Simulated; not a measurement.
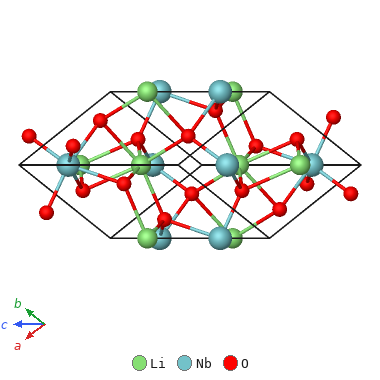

The system is LiNbO₃ (R-3 phase) with one O guest (11 atoms in the cell, cell charge −2); the picture shows it without the atoms that are moved over the map. A guest moved over a lattice plane through the rigid host; the plane is (1 0 −2) of the conventional cell, half-way across the widest gap between atomic layers, origin above O10. Places are given modulo a cell vector. The map is drawn in real space over the plane of the scan. Nothing is relaxed (host rigid, guest held in the plane). The scan uses a 6 × 6 grid. At 9 points there is no value (left out of the scan, as a rule where atoms come close). All energies are given in eV per cell relative to the lowest grid point. The band gap closes in part of the range. The cell is charged on a uniform background, without a charge correction. Theory: DFT PBE, scalar-relativistic, plane waves, PAW. Settings: cutoff 420 eV, k-mesh 6×6×6, gaussian smearing 0.05 eV, no spin polarisation.

Range: place of O11 along a1 from 0.000 to 0.833; place of O11 along a2 from 0.000 to 0.833.

**What landscape does the calculation give?**

The lowest grid point is at (2/6, 1/6) of the cell vectors [nearest 1 O at 1.98 Å]. Relaxing all atoms from the lowest point lowers the energy by a further 5.0 eV. The highest grid point, (3/6, 5/6) of the cell vectors [nearest 1 O at 0.88 Å], lies 18.3 eV above the lowest.

```tsv
place of O11 along a2 ↓, place of O11 along a1 →	0/6	1/6	2/6	3/6	4/6	5/6
5/6	5.8	3.6	3.4	18.3	3.6	3.6
4/6	2.8	–	2.9	–	3.5	1.6
3/6	2.9	17.5	3.1	4.9	2.7	2.7
2/6	7.2	7.6	3.5	4.4	–	6.4
1/6	–	–	0.0	–	–	17.3
0/6	–	9.2	1.6	6.7	–	11.3
```

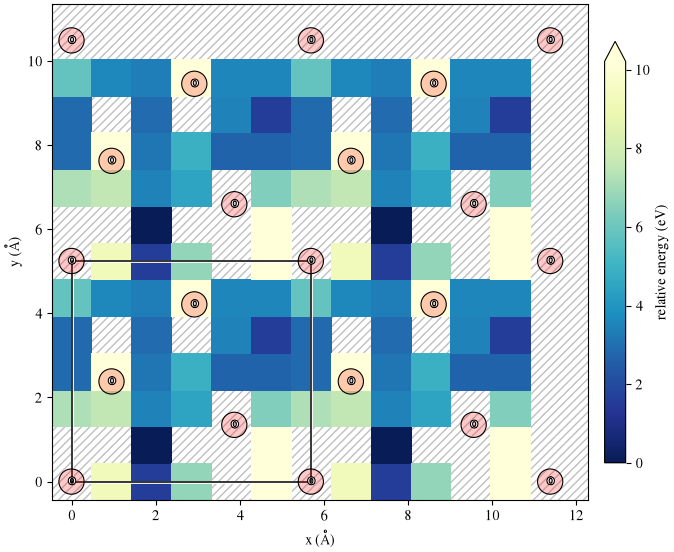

The picture shows one coloured cell a grid point, labelled circles for the fixed atoms within 1 Å of the plane, the outline of one cell of the 2 × 2 shown, one colour for all values above the top of the scale, hatched blanks where no value was computed.

Each point was launched as `dft run input.yaml --threads 4 --pin off --max-ram 8192MiB --backend cpu --events-out ev --progress --plain --runs-dir out`. The whole map (27 points run) took 13 min on 4 threads of Arm Neoverse V1 (shared host).

PAW datasets: the set soft_1.
